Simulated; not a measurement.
# HfO2 (P2_1/c): the host for defect calculations

Before any defect goes in: HfO2 (P2_1/c) at rest, and how it screens a charge.

Program: an electronic-structure code. Level of theory: plane-wave PAW DFT, r2SCAN; relaxation of the host's cell and atoms; PAW set soft_1, in the first sound run; inputs show where later runs differ. Results are calculated unless marked as measured.

**1. Set-up**

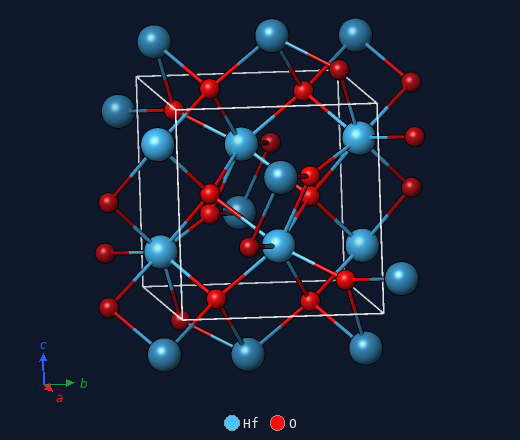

Start, viewed slightly off an axis; hafnium blue, oxygen red. Some periodic images of atoms are drawn too.

**2. Host cell relaxation**

Lattice and positions are set free, within the symmetry that the program keeps.

cell/input.yaml

```yaml
crystal:
  lattice:
    - [5.094175, 0.0, 0.0]
    - [0.0, 5.1506447, 0.0]
    - [-0.876169, 0.0, 5.2029535]
  atoms:
    - { symbol: Hf, position: [0.27613578, 0.45806468, 0.70790733] }
    - { symbol: Hf, position: [0.72386422, 0.95806468, 0.79209267] }
    - { symbol: Hf, position: [0.72386422, 0.54193532, 0.29209267] }
    - { symbol: Hf, position: [0.27613578, 0.04193532, 0.20790733] }
    - { symbol: O, position: [0.44799782, 0.74252595, 0.97857799] }
    - { symbol: O, position: [0.55200218, 0.24252595, 0.52142201] }
    - { symbol: O, position: [0.55200218, 0.25747405, 0.02142201] }
    - { symbol: O, position: [0.44799782, 0.75747405, 0.47857799] }
    - { symbol: O, position: [0.06836078, 0.33075888, 0.34625278] }
    - { symbol: O, position: [0.93163922, 0.83075888, 0.15374722] }
    - { symbol: O, position: [0.93163922, 0.66924112, 0.65374722] }
    - { symbol: O, position: [0.06836078, 0.16924112, 0.84625278] }
basis:
  ecutwfc: 500
  xc_grid: 2
hamiltonian:
  xc: r2scan
  pseudopotentials: { kind: paw, paw: { folder: soft_1 } }
kpoints:
  mp_grid: { grid: [6, 6, 6] }
scf:
  occupations: { method: fixed }
  max_iter: 100
relax:
  f_tol: 0.005
  max_steps: 60
  cell: {}
output:
  forces: true
  stress: true
checkpoint:
  write: "../cell.run"
  compress: false
  write_wavefunctions: false
  write_every: 100000
```

On the command line:

```console
> dft run input.yaml --threads 32 --pin off --max-ram 56524MiB --backend cuda --events-out ev --progress --plain --runs-dir out --max-vram 78GiB
```

Numbers of over 12 decimals in the logs are rounded to 6 here.

The log of the run:

```text
Engine: dft, aarch64-unknown-linux-gnu
[...]
Pseudopotential: Hf, paw, valence charge 26, recommended cutoff 500 eV (meta_gga), soft_1/Hf.paw
Pseudopotential: O, paw, valence charge 6, recommended cutoff 500 eV (meta_gga), soft_1/O.paw
Functional definition: r2SCAN
[...]
Crystal: 12 atoms, lattice volume = 136.517 Å³
Basis set: ecut = 500 eV, 3489 PW (Γ), exchange–correlation on 80×80×80 points (8 copies of the dense FFT grid, shifted against one another)
Bands: 92, of which v1, the nominal top of the filled ones, is band 76 counted from 1 (75 counted from 0)
[...]
Space group: P21/c (ITA 14), of the structure as read, at distance tolerance 5.1e-5 Å
k-points: 80 of 216
[...]
relax step   1: F+E_penalty+E_count = -67508.61004110 eV  Δ(F+E_penalty+E_count) = +0.000e0 eV  max|allowed force component| = 8.328e-2 eV/Å  Δτ_max = 0.0000 Å  P = +3.856 GPa  Ω = 136.517 Å³  (11 SCF [...]
[...]
Crystal: 12 atoms, lattice volume = 138.987 Å³
Basis set: ecut = 500 eV, 3559 PW (Γ), exchange–correlation on 80×80×80 points (8 copies of the dense FFT grid, shifted against one another)
[...]
SCF iter   2: F=—  HF=-67508.632795 eV  |F-HF|=—  |Δ(HF+E_count)|=   3.07e-2  Δρ=1.44e-3  dr2=3.28e-3  dr2_τ=1.05e-4  ethr=5.69e-6  ⟨swp⟩=2.9  Hψ=12931  notcnv=0  defer=1120
[...]
SCF iter   7: F=-67508.631642 eV  HF=-67508.631642 eV  |F-HF|=3.00e-7  |Δ(HF+E_count)|=   8.98e-7  Δρ=2.46e-5  dr2=7.84e-7  dr2_τ=1.10e-7  ethr=7.89e-10  ⟨swp⟩=4.0  Hψ=29455  notcnv=0
SCF 2 converged in 7 iterations: F = -67508.631642 eV  dr2 = 7.84e-7
[...]
relax step   7: F+E_penalty+E_count = -67508.63475212 eV  Δ(F+E_penalty+E_count) = -1.167e-3 eV  max|allowed force component| = 1.858e-3 eV/Å  Δτ_max = 0.0000 Å  P = -0.010 GPa  Ω = 138.457 Å³  stress [...]
[...]
--- Relaxed structure (6 steps of the walk, 6 accepted, 1 SCFs on fresh bases) ---
[...]
```

It took 8.4 s on 1 × NVIDIA GB200 with 32 threads of Arm Neoverse V2, shared host; peak memory 1.2 GiB.

Relaxation path:

```
step  energy less that of the first step (eV)  largest force component (eV/Å)  pressure (GPa)  volume (Å³)
   1                                   0.0000                          0.0833            3.86       136.52
   2                                  -0.0216                          0.0283           -0.76       138.99
   3                                  -0.0230                          0.0221           -0.06       138.56
   4                                  -0.0232                          0.0074            0.05       138.51
   5                                  -0.0234                          0.0062            0.03       138.50
   6                                  -0.0235                          0.0018            0.00       138.46
   7                                  -0.0247                          0.0019           -0.01       138.46
```

The log counts 1 steps on a newly chosen plane-wave basis, not all of them marked here; energy and pressure can jump at such steps.

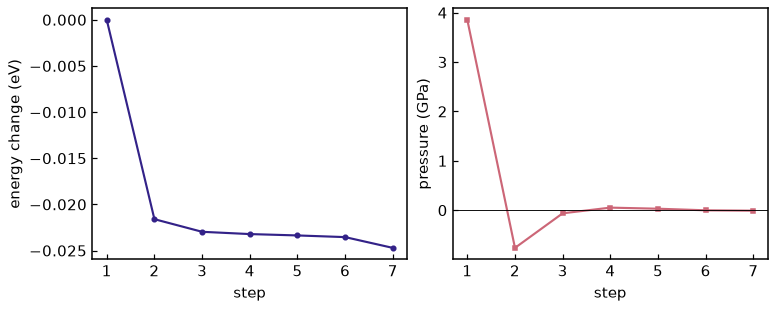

Energy and pressure along the relaxation.

```
     cell as run  before  after  change
           a (Å)   5.094  5.115  +0.4 %
           b (Å)   5.151  5.181  +0.6 %
           c (Å)   5.276  5.297  +0.4 %
           β (°)   99.56  99.46  -0.1 %
volume (Å³/atom)   11.38  11.54  +1.4 %
```

The atoms that moved most (Å, as changes of fractional coordinates times the final cell):

```
atom      dx      dy      dz  length
 O11  -0.010  -0.014   0.010   0.020
  O9   0.010   0.014  -0.010   0.020
 O12   0.010  -0.014  -0.010   0.020
 O10  -0.010   0.014   0.010   0.020
```

This step gave:

```
pressure : -0.01023 GPa
```

The relaxation ends with a largest force component of 0.0019 eV/Å and a pressure of -0.01 GPa.

**3. Dielectric tensors of the host**

The response to a uniform electric field gives the electronic dielectric tensor.

This step: plane-wave PAW DFPT, PBEsol; dielectric tensors, Born charges and zone-centre modes of the host; PAW set soft_1.

eps/input.yaml

```yaml
crystal:
  lattice:
    - [5.1147252449, 0.0, 0.0043909604]
    - [0.0, 5.1813143374, 0.0]
    - [-0.8752188019, 0.0, 5.2238375711]
  atoms:
    - { symbol: Hf, position: [0.2761773384, 0.4581728403, 0.7082614185] }
    - { symbol: Hf, position: [0.7238226616, 0.9581728403, 0.7917385815] }
    - { symbol: Hf, position: [0.7238226616, 0.5418271597, 0.2917385815] }
    - { symbol: Hf, position: [0.2761773384, 0.0418271597, 0.2082614185] }
    - { symbol: O, position: [0.4479969725, 0.7423715742, 0.9784219222] }
    - { symbol: O, position: [0.5520030275, 0.2423715742, 0.5215780778] }
    - { symbol: O, position: [0.5520030275, 0.2576284258, 0.0215780778] }
    - { symbol: O, position: [0.4479969725, 0.7576284258, 0.4784219222] }
    - { symbol: O, position: [0.0699426689, 0.3334753591, 0.3442632163] }
    - { symbol: O, position: [0.9300573311, 0.8334753591, 0.1557367837] }
    - { symbol: O, position: [0.9300573311, 0.6665246409, 0.6557367837] }
    - { symbol: O, position: [0.0699426689, 0.1665246409, 0.8442632163] }
basis:
  ecutwfc: 420
hamiltonian:
  xc: pbesol
  pseudopotentials: { kind: paw, paw: { folder: soft_1 }, xc_functional: pbe }
kpoints:
  mp_grid: { grid: [5, 5, 5] }
scf:
  occupations: { method: fixed }
  max_iter: 100
phonons:
  method: dfpt
  dielectric: true
  rigid_motions: translations
```

The log of the run:

```text
[...]
Crystal: 12 atoms, lattice volume = 138.457 Å³
Basis set: ecut = 420 eV, 2703 PW (Γ), exchange–correlation on 72×72×72 points (8 copies of the dense FFT grid, shifted against one another)
Bands: 92, of which v1, the nominal top of the filled ones, is band 76 counted from 1 (75 counted from 0)
[...]
k-points: 63 of 125 (irreducible under 1 space group operation, time reversal used)
[...]
SCF iter   1: F=—  HF=-66907.247310 eV  |F-HF|=—  |Δ(HF+E_count)|=         —  Δρ=9.31e-2  dr2=9.73e0  ethr=3.10e-3  ⟨swp⟩=4.0  Hψ=16602  notcnv=0  defer=739
[...]
SCF iter   2: F=—  HF=-66905.007605 eV  |F-HF|=—  |Δ(HF+E_count)|=    2.24e0  Δρ=4.13e-2  dr2=2.20e0  ethr=3.10e-3  ⟨swp⟩=2.0  Hψ=11534  notcnv=0  defer=739
[...]
SCF iter  14: F=-66904.251193 eV  HF=-66904.251193 eV  |F-HF|=1.46e-11  |Δ(HF+E_count)|=  2.91e-11  Δρ=1.45e-7  dr2=2.06e-11  ethr=1.00e-12  ⟨swp⟩=14.7  Hψ=42076  notcnv=0
SCF 1 converged in 14 iterations: F = -66904.251193 eV  dr2 = 2.06e-11
[...]
SCF 1 converged in 5 iterations: F = -66903.964366 eV  dr2 = 8.75e-8
[...]
SCF converged after 14 iterations
[...]
```

The job ended after 22 s (1 × NVIDIA GB200 with 32 threads; peak memory 4.2 GiB; 3.9 min of CPU time).

Electronic dielectric tensor:

```
5.04 0.00 0.14
0.00 5.06 0.00
0.14 0.00 4.74
```

Static dielectric tensor:

```
21.35  0.00  1.58
 0.00 19.46  0.00
 1.58  0.00 15.71
```

The principal values of the electronic dielectric tensor are 4.68, 5.06 and 5.09. The principal values of the static dielectric tensor are 15.30, 19.46 and 21.76.

**4. Primitive cell on a dense mesh**

A dense mesh gives the host's converged energy, against which the supercell's sampling is tested.

This step: plane-wave PAW DFT, r2SCAN; single point of the host's primitive cell on a dense mesh; PAW set soft_1.

dense/input.yaml, as its differences from eps/input.yaml of step 3:

```diff
@@ -19,14 +19,11 @@
 basis:
-  ecutwfc: 420
+  ecutwfc: 500
+  xc_grid: 2
 hamiltonian:
-  xc: pbesol
-  pseudopotentials: { kind: paw, paw: { folder: soft_1 }, xc_functional: pbe }
+  xc: r2scan
+  pseudopotentials: { kind: paw, paw: { folder: soft_1 } }
 kpoints:
-  mp_grid: { grid: [5, 5, 5] }
+  mp_grid: { grid: [6, 6, 6] }
 scf:
-  occupations: { method: fixed }
-  max_iter: 100
-phonons:
-  method: dfpt
-  dielectric: true
-  rigid_motions: translations
+  occupations: { method: fermi_dirac, width: 0.01 }
+  max_iter: 80
```

The log of the run:

```text
[...]
Crystal: 12 atoms, lattice volume = 138.457 Å³
Basis set: ecut = 500 eV, 3535 PW (Γ), exchange–correlation on 80×80×80 points (8 copies of the dense FFT grid, shifted against one another)
Bands: 88, of which v1, the nominal top of the filled ones, is band 76 counted from 1 (75 counted from 0)
[...]
k-points: 80 of 216
[...]
SCF iter   2: F=—  HF=-67508.857997 eV  |F-HF|=—  |Δ(HF+E_count)|=   9.43e-1  Δρ=4.47e-2  dr2=2.39e0  dr2_τ=1.63e-1  ethr=3.10e-3  ⟨swp⟩=2.3  Hψ=14787  notcnv=0  defer=482
[...]
SCF iter  10: F=—  HF=-67508.634752 eV  |F-HF|=—  |Δ(HF+E_count)|=   2.31e-7  Δρ=1.08e-5  dr2=1.44e-7  dr2_τ=1.77e-8  ethr=3.95e-9  ⟨swp⟩=2.0  Hψ=11530  notcnv=0  defer=482
SCF iter  11: F=-67508.634752 eV  HF=-67508.634752 eV  |F-HF|=1.09e-9  |Δ(HF+E_count)|=   7.72e-8  Δρ=2.44e-6  dr2=7.72e-9  dr2_τ=2.63e-10  ethr=9.11e-11  ⟨swp⟩=3.0  Hψ=14066  notcnv=0
SCF 1 converged in 11 iterations: F = -67508.634752 eV  dr2 = 7.72e-9
[...]
SCF converged after 11 iterations
Free energy (F): -67508.634752 eV
[...]
Fermi energy:    14.892710 eV
[...]
```

It took 2.4 s on 1 × NVIDIA GB200 with 32 threads; peak memory 1 GiB; 5.6 s of CPU time.

**5. Self-consistent run**

This step: plane-wave PAW DFT, r2SCAN; single point of the defect-free supercell, a test of its k-points; PAW set soft_1.

System of this step: HfO2 (P2_1/c). The cell holds 96 atoms: 32 Hf and 64 O. Cell: a = 10.229 Å, b = 10.363 Å, c = 10.593 Å, α = 90.0°, β = 99.5°, γ = 90.0°.

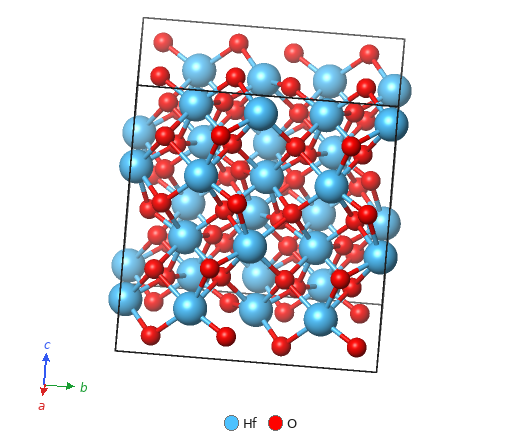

The cell of this step (hafnium blue, oxygen red).

pristine.sampling/input.yaml

```yaml
crystal:
  lattice:
    - [10.2294504898, 0.0, 0.0087819208]
    - [0.0, 10.3626286749, 0.0]
    - [-1.7504376039, 0.0, 10.4476751421]
  atoms:
    - { symbol: Hf, position: [0.1380886692, 0.2290864202, 0.3541307092] }
    - { symbol: Hf, position: [0.3619113308, 0.4790864202, 0.3958692908] }
    - { symbol: Hf, position: [0.3619113308, 0.2709135798, 0.1458692908] }
    - { symbol: Hf, position: [0.1380886692, 0.0209135798, 0.1041307092] }
    - { symbol: O, position: [0.2239984862, 0.3711857871, 0.4892109611] }
    - { symbol: O, position: [0.2760015138, 0.1211857871, 0.2607890389] }
    - { symbol: O, position: [0.2760015138, 0.1288142129, 0.0107890389] }
    - { symbol: O, position: [0.2239984862, 0.3788142129, 0.2392109611] }
    - { symbol: O, position: [0.0349713344, 0.1667376796, 0.1721316082] }
    - { symbol: O, position: [0.4650286656, 0.4167376796, 0.0778683918] }
    - { symbol: O, position: [0.4650286656, 0.3332623204, 0.3278683918] }
    - { symbol: O, position: [0.0349713344, 0.0832623204, 0.4221316082] }
    - { symbol: Hf, position: [0.1380886692, 0.2290864202, 0.8541307092] }
    - { symbol: Hf, position: [0.3619113308, 0.4790864202, 0.8958692908] }
    - { symbol: Hf, position: [0.3619113308, 0.2709135798, 0.6458692908] }
    - { symbol: Hf, position: [0.1380886692, 0.0209135798, 0.6041307092] }
    - { symbol: O, position: [0.2239984862, 0.3711857871, 0.9892109611] }
    - { symbol: O, position: [0.2760015138, 0.1211857871, 0.7607890389] }
    - { symbol: O, position: [0.2760015138, 0.1288142129, 0.5107890389] }
    - { symbol: O, position: [0.2239984862, 0.3788142129, 0.7392109611] }
    - { symbol: O, position: [0.0349713344, 0.1667376796, 0.6721316081] }
    - { symbol: O, position: [0.4650286656, 0.4167376796, 0.5778683919] }
    - { symbol: O, position: [0.4650286656, 0.3332623204, 0.8278683919] }
    - { symbol: O, position: [0.0349713344, 0.0832623204, 0.9221316082] }
    - { symbol: Hf, position: [0.1380886692, 0.7290864202, 0.3541307092] }
    - { symbol: Hf, position: [0.3619113308, 0.9790864202, 0.3958692908] }
    - { symbol: Hf, position: [0.3619113308, 0.7709135798, 0.1458692908] }
    - { symbol: Hf, position: [0.1380886692, 0.5209135798, 0.1041307092] }
    - { symbol: O, position: [0.2239984862, 0.8711857871, 0.4892109611] }
    - { symbol: O, position: [0.2760015138, 0.6211857871, 0.2607890389] }
[... 60 atom lines left out ...]
    - { symbol: O, position: [0.7760015138, 0.6288142129, 0.5107890389] }
    - { symbol: O, position: [0.7239984862, 0.8788142129, 0.7392109611] }
    - { symbol: O, position: [0.5349713344, 0.6667376796, 0.6721316081] }
    - { symbol: O, position: [0.9650286656, 0.9167376796, 0.5778683919] }
    - { symbol: O, position: [0.9650286656, 0.8332623204, 0.8278683919] }
    - { symbol: O, position: [0.5349713344, 0.5832623204, 0.9221316082] }
basis:
  ecutwfc: 500
  xc_grid: 2
hamiltonian:
  xc: r2scan
  pseudopotentials: { kind: paw, paw: { folder: soft_1 } }
kpoints:
  mp_grid: { grid: [1, 1, 1], shift: [0.25, 0.25, 0.25] }
scf:
  occupations: { method: fermi_dirac, width: 0.01 }
  max_iter: 80
```

The log of the run:

```text
[...]
Crystal: 96 atoms, lattice volume = 1107.655 Å³
Basis set: ecut = 500 eV, 28081 PW (Γ), exchange–correlation on 150×160×160 points (8 copies of the dense FFT grid, shifted against one another)
Bands: 704, of which v1, the nominal top of the filled ones, is band 608 counted from 1 (607 counted from 0)
[...]
k-points: 1
[...]
SCF iter   2: F=—  HF=-540070.864401 eV  |F-HF|=—  |Δ(HF+E_count)|=    7.55e0  Δρ=4.47e-2  dr2=1.91e1  dr2_τ=1.31e0  ethr=3.10e-3  ⟨swp⟩=3.0  Hψ=1431  notcnv=0  defer=88
[...]
SCF iter  10: F=—  HF=-540069.086994 eV  |F-HF|=—  |Δ(HF+E_count)|=   2.42e-6  Δρ=1.16e-5  dr2=1.26e-6  dr2_τ=1.90e-7  ethr=3.87e-9  ⟨swp⟩=2.0  Hψ=1222  notcnv=0  defer=88
SCF iter  11: F=-540069.086995 eV  HF=-540069.086995 eV  |F-HF|=3.78e-7  |Δ(HF+E_count)|=   6.38e-7  Δρ=4.08e-6  dr2=1.41e-7  dr2_τ=2.02e-8  ethr=8.22e-11  ⟨swp⟩=3.0  Hψ=1732  notcnv=0
SCF 1 converged in 11 iterations: F = -540069.086995 eV  dr2 = 1.41e-7
[...]
SCF converged after 11 iterations
Free energy (F): -540069.086995 eV
[...]
Fermi energy:    14.934947 eV
[...]
```

Wall time 3 s (1 × NVIDIA GB200 with 32 threads); peak memory 1.5 GiB; 4.8 s of CPU time.

Numbers from this step:

| Property | Result |
| --- | --- |
| energy over dense mesh | -9.35e-5 eV/atom |

(Part 1 of 2 ends here.)

[Logs are printed without paths, hosts, clocks, repeated set-up lines and the standing remarks that a program may print on its own settings, such as how far it seeks lower states.]

[Hosts, paths, dates, database ids (printed as entryN), source tags and the programs' standing remarks are cut or masked in the printed files.]

[Runs of the host that timed out are not shown.]

[For some hosts the program warned that the k-mesh of the response run may be too coarse for force constants and the static dielectric constant; such warnings are not always shown.]
